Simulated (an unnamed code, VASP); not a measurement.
# Cross-check of CdSe (Cadmoselite) between VASP and the unnamed code

Wanted: the spread between two codes on one cell, functional and k mesh. Valence electrons are named where the data sets of a main pair hold unlike numbers.

Main program and level: unnamed code; plane waves, with VASP 6.6.1 beside it; band structure at HSE06 and band structure at HSE03.

**1. Set-up**

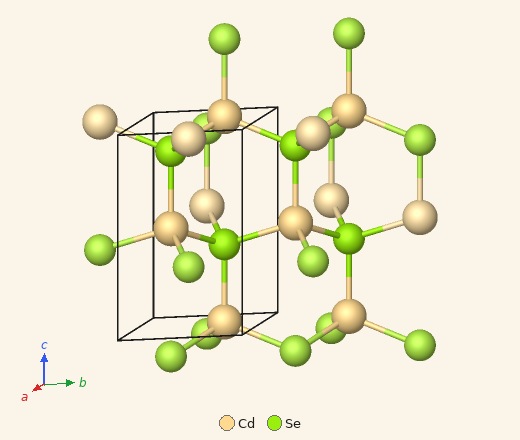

The starting structure, seen slightly off an axis (cadmium orange, selenium green). 1×2×1 cells are drawn. Some periodic images of atoms are drawn too.

Structure file:

```cif
data_structure
_symmetry_space_group_name_H-M 'P6_3mc'
_symmetry_Int_Tables_number 186
_cell_length_a 4.2990
_cell_length_b 4.2990
_cell_length_c 7.0100
_cell_angle_alpha 90.000
_cell_angle_beta 90.000
_cell_angle_gamma 120.000
_cell_volume 112.20
loop_
_atom_site_label
_atom_site_type_symbol
_atom_site_symmetry_multiplicity
_atom_site_Wyckoff_symbol
_atom_site_fract_x
_atom_site_fract_y
_atom_site_fract_z
_atom_site_occupancy
Cd1 Cd 2 b 0.33333 0.66667 0.00000 1
Se1 Se 2 b 0.33333 0.66667 0.37679 1
```

**2. The unnamed code: band structure, HSE06**

The unnamed code runs on its default PAW (the set named soft_2) files.

Levels along a path test the potential and the projectors away from the mesh points.

Contents of input.yaml:

```yaml
crystal:
  lattice:
    - [4.299, 0.0, 0.0]
    - [-2.1495, 3.7230432109, 0.0]
    - [0.0, 0.0, 7.01]
  atoms:
    - { symbol: Cd, position: [0.3333333333, 0.6666666667, 0.0] }
    - { symbol: Cd, position: [0.6666666667, 0.3333333333, 0.5] }
    - { symbol: Se, position: [0.3333333333, 0.6666666667, 0.37679] }
    - { symbol: Se, position: [0.6666666667, 0.3333333333, 0.87679] }
hamiltonian:
  xc: { exchange: pbe, correlation: pbe, exx: { coeff: 0.25, omega: 0.2 } }
  pseudopotentials: { kind: paw }
kpoints:
  mp_grid: { grid: [4, 4, 2] }
  band_path:
    path:
      - [0.0, 0.0, 0.0]
      - [0.4, 0.0, 0.0]
      - [0.4, 0.2, 0.0]
      - [0.2, 0.2, 0.0]
      - [0.0, 0.0, 0.1]
      - [0.0, 0.0, 0.5]
      - [0.4, 0.0, 0.5]
      - [0.4, 0.2, 0.5]
      - [0.2, 0.2, 0.5]
      - [0.5, 0.0, 0.4]
      - [0.33333, 0.33333, 0.0]
      - [0.33333, 0.33333, 0.5]
    npoints: 1
scf:
  occupations: { method: gaussian, width: 0.02 }
  n_extra_bands: 8
output:
  forces: true
  stress: true
  eigenvalues: true
  write_density: true
  write_potential: true
  elf: true
  volumetric_format: npy
```

Command:

```
$ dft run input.yaml --threads 4 --pin off --max-ram 9216MiB --backend cpu --events-out ev --progress --plain --runs-dir out
```

Numbers of over 12 decimals in the logs are rounded to 6 here.

The program printed:

```text
Warning: output.stress: scf.convergence.dr2_threshold = 1e-7 eV (the SCF's general default) is looser than the 4e-10 eV advised for a printed stress (1e-10 eV for each atom of the cell: 4). What an SCF threshold leaves in a stress goes as its square root, and in the free energy as the threshold itself, and one threshold admits the most on a small cell: [figures from the program's tests cut] Set scf.convergence.dr2_threshold to 4e-10 eV or tighter. The threshold is an SCF's pass mark: one that does not reach it within its budget of iterations ends unconverged, or closes short of it on a stop that the run arms, and scf.convergence.dr2_threshold's page says what that costs each kind of run
Warning: output.stress: scf.exx.energy_threshold = 1e-6 eV is looser than the 4e-8 eV advised for a stress under a hybrid functional (1e-8 eV for each atom of the cell: 4). Every SCF of the exchange loop can meet its threshold on dr2 while the loop round them stops early: no threshold on dr2 bounds what that leaves in the stress. Set scf.exx.energy_threshold to 4e-8 eV or tighter. The threshold is the loop's pass mark: a loop that does not reach it within its budget of cycles ends unconverged, and scf.exx.energy_threshold's page has the law
scf.n_extra_bands = 8 over 36 filled bands (N_el = 72.0): the run solves 44 bands
Engine: dft, x86_64-unknown-linux-gnu
Pseudopotentials: kind: paw
Pseudopotential: Cd, paw, valence charge 20, recommended cutoff 420 eV (normal), Cd.paw
Pseudopotential: Se, paw, valence charge 16, recommended cutoff 420 eV (normal), Se.paw
Functional definition: unnamed
  parameter a_1 = 0.25
  parameter omega_1 = 0.2/angstrom
  exchange = pbe_x + (-a_1)*pbe_x_sr(omega_1) + a_1*exact_x_sr(omega_1)
  correlation = pbe_c
Crystal: 4 atoms, lattice volume = 112.198 Å³
Basis set: ecut = 420 eV, 2189 PW (Γ), exchange–correlation on 60×60×96 points (8 copies of the dense FFT grid, shifted against one another)
Bands: 44, of which v1, the nominal top of the filled ones, is band 36 counted from 1 (35 counted from 0)
Symmetry: 12 space group operations
Space group: P63mc (ITA 186), of the structure as read, at distance tolerance 4.8e-5 Å
k-points: 8 of 32
Non-local potential: Cd, projectors of the file, l = 0: 3, l = 1: 2, l = 2: 2, l = 3: 1
Non-local potential: Se, projectors of the file, l = 0: 2, l = 1: 2, l = 2: 3, l = 3: 1
PAW form: soft (Blöchl's): semilocal exchange-correlation on the pseudo side does not see the compensation charge
PAW frozen core: Cd, regenerated for the run's functional, and the local potential with it (the file was generated under x = pbe(κ = 0.804, μ = 0.219515), c = pbe(β = 0.066725))
PAW frozen core: Se, regenerated for the run's functional, and the local potential with it (the file was generated under x = pbe(κ = 0.804, μ = 0.219515), c = pbe(β = 0.066725))
PAW one-centre angular grid: Cd, 590 points (default); XC on 64 Gauss nodes
PAW one-centre angular grid: Se, 590 points (default); XC on 64 Gauss nodes
Initial density: superposition of atomic densities (neutral atoms: chi_scale 0, normalization atom), corrected by the library's trained network
Initial wavefunctions: pseudopotential atomic-orbital guess
Functional: x = pbe(κ = 0.804, μ = 0.219515), c = pbe(β = 0.066725), warm-up for x = pbe(κ = 0.804, μ = 0.219515) + 0.25 (exact − pbe) at short range (hse, ω = 0.2 Å⁻¹), c = pbe(β = 0.066725)
SCF iter   1: F=—  HF=-27449.472706 eV  |F-HF|=—  |Δ(HF+E_count)|=         —  Δρ=9.68e-4  dr2=1.08e-3  ethr=1.77e-3  ⟨swp⟩=7.5  Hψ=1452  notcnv=0
preconditioner: auto → none  [insulator: Δε(μ)=0.662 eV  Ē_g=12.135 eV  σ=0.020 eV  W_gap=1.00  n_scr=34 (ndim 8)  ℏωp=21.0 eV  f_vac=0.200  D(μ)=0.00/eV (n_scr^D=0)]
iter 2 solved again at ethr=4.76e-8 eV; its pass at ethr=1.50e-6 eV (dr2=3.43e-5 eV) is discarded
SCF iter   2: F=-27449.472754 eV  HF=-27449.472684 eV  |F-HF|=7.02e-5  |Δ(HF+E_count)|=   2.18e-5  Δρ=2.12e-4  dr2=3.44e-5  ethr=4.76e-8  ⟨swp⟩=2.1  Hψ=1797  notcnv=0  defer=1
SCF 1 stopped early in 2 iterations: F = -27449.472754 eV  dr2 = 3.44e-5
  greatest PAW one-centre occupation: 1.000 electrons in one spin orbital (limit 2), on the Cd atom at site 1 (counted from 0), in its partial waves of l = 0
Initial density: handed on by an earlier stage of this run
Initial wavefunctions: those handed on with the density
Functional: x = pbe(κ = 0.804, μ = 0.219515) + 0.25 (exact − pbe) at short range (hse, ω = 0.2 Å⁻¹), c = pbe(β = 0.066725)
Exchange kernel: α = 0.2500, screened, ω = 0.2000 Å⁻¹, Wigner–Seitz truncation, v(0) = 1108.2483 eV·Å³, q-mesh 4×4×2, nearest image of the exchange supercell L = 14.02 Å, pair-density grid 20×20×32, without the augmentation charges, whose exchange is taken in its separable form by FFT convolution over the k-point mesh (sized by the pseudopotential files, 25×25×48 at the most), smooth part of the exact exchange by density-matrix convolution
Frozen-core exchange: fock
SCF iter   1: F=—  HF=-27460.225137 eV  |F-HF|=—  |Δ(HF+E_count)|=         —  Δρ=6.26e-3  dr2=3.58e-2  ethr=4.78e-7  ⟨swp⟩=6.2  Hψ=1578  notcnv=0
preconditioner: auto → none  [insulator: Δε(μ)=1.607 eV  Ē_g=14.109 eV  σ=0.020 eV  W_gap=1.00  n_scr=34 (ndim 8)  ℏωp=21.0 eV  f_vac=0.199  D(μ)=0.00/eV (n_scr^D=0)]
SCF iter   2: F=—  HF=-27460.207485 eV  |F-HF|=—  |Δ(HF+E_count)|=   1.77e-2  Δρ=2.36e-3  dr2=3.67e-3  ethr=4.78e-7  ⟨swp⟩=4.0  Hψ=1238  notcnv=0
SCF iter   3: F=—  HF=-27460.224322 eV  |F-HF|=—  |Δ(HF+E_count)|=   1.68e-2  Δρ=1.57e-3  dr2=1.60e-3  ethr=4.78e-7  ⟨swp⟩=4.1  Hψ=1249  notcnv=0
SCF iter   4: F=—  HF=-27460.224074 eV  |F-HF|=—  |Δ(HF+E_count)|=   2.49e-4  Δρ=5.21e-4  dr2=1.95e-4  ethr=4.78e-7  ⟨swp⟩=3.0  Hψ=898  notcnv=0
SCF iter   5: F=—  HF=-27460.224068 eV  |F-HF|=—  |Δ(HF+E_count)|=   5.40e-6  Δρ=2.08e-5  dr2=3.89e-5  ethr=1.92e-7  ⟨swp⟩=2.0  Hψ=640  notcnv=0
SCF iter   6: F=—  HF=-27460.224364 eV  |F-HF|=—  |Δ(HF+E_count)|=   2.96e-4  Δρ=1.42e-4  dr2=2.05e-5  ethr=4.24e-10  ⟨swp⟩=5.1  Hψ=1394  notcnv=0  defer=1
SCF iter   7: F=-27460.224358 eV  HF=-27460.224357 eV  |F-HF|=6.22e-7  |Δ(HF+E_count)|=   6.94e-6  Δρ=2.01e-5  dr2=1.21e-6  ethr=4.24e-10  ⟨swp⟩=4.0  Hψ=1129  notcnv=0
SCF 2 stopped early in 7 iterations: F = -27460.224358 eV  dr2 = 1.21e-6
  Residual-converged pass: ⟨swp⟩=2.0  Hψ=599  notcnv=0  max |occ|·‖R‖ = 6.1e-6 eV (tolerance 6.7e-6 eV)  dr2=1.21e-6  dr2_onsite=6.78e-8  max |Δocc| = 0.0e0
  greatest PAW one-centre occupation: 1.001 electrons in one spin orbital (limit 2), on the Cd atom at site 1 (counted from 0), in its partial waves of l = 1
hybrid outer 1: dexx = +1.957e-2 eV, tail = 1.26e-4 eV
Exchange kernel: α = 0.2500, screened, ω = 0.2000 Å⁻¹, Wigner–Seitz truncation, v(0) = 1108.2483 eV·Å³, q-mesh 4×4×2, nearest image of the exchange supercell L = 14.02 Å, pair-density grid 20×20×32, without the augmentation charges, whose exchange is taken in its separable form by FFT convolution over the k-point mesh (sized by the pseudopotential files, 25×25×48 at the most), smooth part of the exact exchange by density-matrix convolution
Frozen-core exchange: fock
SCF iter   1: F=—  HF=-27460.224824 eV  |F-HF|=—  |Δ(HF+E_count)|=         —  Δρ=4.86e-5  dr2=8.10e-7  ethr=8.74e-7  ⟨swp⟩=4.0  Hψ=753  notcnv=0
preconditioner: auto → none  [insulator: Δε(μ)=1.654 eV  Ē_g=14.051 eV  σ=0.020 eV  W_gap=1.00  n_scr=34 (ndim 8)  ℏωp=21.0 eV  f_vac=0.204  D(μ)=0.00/eV (n_scr^D=0)]
SCF iter   2: F=—  HF=-27460.224825 eV  |F-HF|=—  |Δ(HF+E_count)|=   1.04e-6  Δρ=1.73e-5  dr2=2.06e-7  ethr=1.00e-9  ⟨swp⟩=4.0  Hψ=1125  notcnv=0
SCF iter   3: F=—  HF=-27460.224825 eV  |F-HF|=—  |Δ(HF+E_count)|=   2.11e-8  Δρ=8.36e-6  dr2=9.20e-8  ethr=1.67e-10  ⟨swp⟩=3.0  Hψ=740  notcnv=0
SCF iter   4: F=—  HF=-27460.224825 eV  |F-HF|=—  |Δ(HF+E_count)|=   4.71e-7  Δρ=1.50e-6  dr2=1.97e-9  ethr=2.54e-11  ⟨swp⟩=4.2  Hψ=1122  notcnv=0  defer=1
SCF iter   5: F=-27460.224825 eV  HF=-27460.224825 eV  |F-HF|=1.60e-10  |Δ(HF+E_count)|=   3.69e-9  Δρ=3.97e-7  dr2=3.17e-10  ethr=2.39e-12  ⟨swp⟩=3.1  Hψ=798  notcnv=0
SCF 3 converged in 5 iterations: F = -27460.224825 eV  dr2 = 3.17e-10
  Residual-converged pass: ⟨swp⟩=3.0  Hψ=708  notcnv=0  max |occ|·‖R‖ = 4.3e-7 eV (tolerance 6.3e-7 eV)  dr2=3.16e-10  dr2_onsite=2.38e-10  max |Δocc| = 0.0e0
hybrid outer 2: dexx = +8.425e-7 eV, tail = 5.79e-8 eV, Δε = 2.64e-3 eV (about 8.88e-5 eV left of the loop's levels), ΔF = 1.43e-3 eV/Å (tail 6.93e-4)
NSCF: frozen V_eff on 12 k-points
hybrid SCF converged: 2 outer / 12 inner (+2 warm-up), last move |dexx| = 8.43e-7 eV, tail = 5.79e-8 eV
Stability not checked: this state was not tested for a lower state beside it, because the functional holds exact exchange (a hybrid, or Hartree-Fock), whose exchange loop this test does not read (fock_operator; see scf.lower_state_search)
Free energy (F): -27460.224826 eV
Frozen-core exchange: fock
Harris-Foulkes:  -27460.224826 eV  (|F-HF|=1.60e-10)
Internal energy: -27460.224826 eV  (E = F + TS)
E sigma→0 (E₀):  -27460.224826 eV
Fermi energy:    7.759776 eV
--- Per-component energies (eV) ---
  E_band       = -1987.887737
  E_kinetic    = 1248.856758
  E_local      = -12772.071407  (includes V_loc(G=0)·N_el)
  E_nonlocal   = -1124.263233
  E_hartree    = 6082.146864
  E_xc         = -449.064202
  E_vxc        = -507.891757  (∫ρ·V_xc dr)
  E_exx        = -314.453201  (= α·E_x^exact, valence–valence)
  E_paw        = -11797.159606  (= ΣΔE_a)
  E_vpaw       = -367.908251  (= ΣTr[D̂ρ^β])
  E_aug_tail   = -0.001172  (compensation charges beyond the density's cutoff)
  E_ewald      = -8330.869200
  E_core_change = -3.346427  (= ΣΔE_core)
  E_smearing   = -0.000000  (= −TS)
  E_closure    = 0.000000  (closes the sum)
  Σ components = -27460.224826   (vs F -27460.224826, Δ=3.64e-12)
--- Forces (eV/Å), atoms counted from 1 ---
  atom   1  Cd     0.00000000    -0.00000000     0.04352524
  atom   2  Cd     0.00000000     0.00000000     0.04352524
  atom   3  Se     0.00000000    -0.00000000    -0.04354893
  atom   4  Se     0.00000000     0.00000000    -0.04354893
  max |Σ_I F_I| component: 4.74e-5 eV/Å
--- Stress (GPa, compression-positive) ---
        2.031228       0.000000       0.000000
       -0.000000       2.031228       0.000000
        0.000000       0.000000       1.562790
  P = ⅓ Tr σ = 1.8751 GPa (18.751 kbar)
--- Band table (eV; the first three rows and the last of 8) ---
  k-point 0: bands = [... 32 lower, 6.1099, 6.8953, 6.9326, 6.9326, 8.5868, 10.1306, 13.8504, 13.8504, ... 4 higher]
  k-point 1: bands = [... 32 lower, 6.5030, 6.5030, 6.5030, 6.5030, 10.3108, 10.3108, 13.8282, 13.8282, ... 4 higher]
  k-point 2: bands = [... 32 lower, 4.7242, 5.4646, 6.3976, 6.5128, 10.5214, 11.4271, 13.1113, 13.8869, ... 4 higher]
  k-point 7: bands = [... 32 lower, 4.7288, 4.7288, 5.6581, 5.6581, 11.6842, 11.6842, 13.5107, 13.5107, ... 4 higher]
```

It took 25 s on 4 threads of Intel Xeon 6975P-C (Granite Rapids), shared host; peak memory 1.2 GiB; 86 s of CPU time.

[end of part 1 of 3]

[Lines on the potential files, build, host, timing and source positions are cut from VASP's logs without a mark.]

[Logs are printed without paths, hosts, clocks, repeated set-up lines and the standing remarks that a program may print on its own settings, such as how far it seeks lower states.]

[Hosts, paths, dates, database ids (printed as entryN), source tags and the programs' standing remarks are cut or masked in the printed files.]
